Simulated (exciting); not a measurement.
# The B K absorption edge of AlBO₃ from the Bethe–Salpeter equation

AlBO₃ (space group R3̄c, No. 167), with a = 4.464 Å and c = 13.745 Å. The absorbing B atom has three O at 1.38 Å as nearest neighbours. The B K edge comes from the Bethe–Salpeter equation on LDA bands in exciting, an all-electron program, with 28 empty bands on 3 × 3 × 3 k-points and a Lorentzian half width of 0.45 eV. The curves differ in how much of the interaction between the excited electron and the core hole they keep.

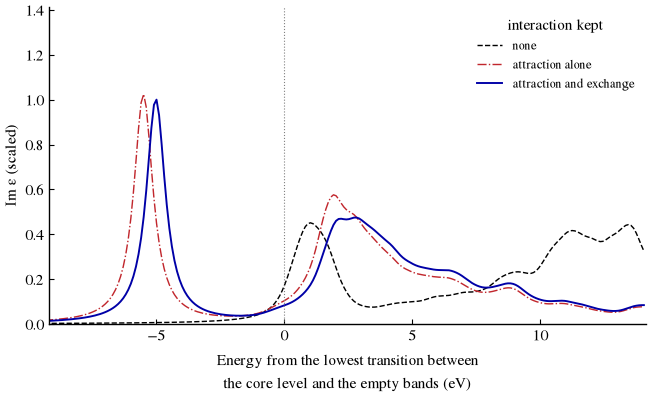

In the range drawn the curve without any interaction is highest at 1.0 and 13.4 eV, the one with the full interaction at −5.0 eV. Of the absorption drawn, the part below 3 eV rises from 29 to 53 %: the attraction between the electron and the hole moves weight down. The maximum at −5.0 eV lies under the onset: there the electron is bound to the core hole. On 27 k-points such energies aren't converged. The exchange part pushes the other way: without it the part below 3 eV would be 59 %. Fine structure above the first lines is partly a ripple of the mesh. Absolute edge energies aren't given, since Kohn–Sham levels miss them by far.

Values given without a source come from calculations.

Measured cost of this study's runs, whether or not they are used above (exciting, LDA, LAPW, AlBO3, 10 atoms, k-mesh 3×3×3), on shared hosts:

| run | empty bands | hardware | runs | wall time |
| --- | --- | --- | --- | --- |
| SCF | – | 2 MPI ranks of Arm Neoverse V1 | 2 | 3.1 to 3.9 min each |
| core-level BSE | 28 | 2 MPI ranks of Arm Neoverse V1 | 1 | 26 min |
| independent-particle core spectrum, from stored matrix elements | 28 | 2 threads of Arm Neoverse V1 | 1 | 1.5 s |
| core-level BSE without exchange, from stored matrix elements | 28 | 2 threads of Arm Neoverse V1 | 1 | 6 s |

Each time is that of one step. Some steps read the files of earlier runs, which need not all be listed here.
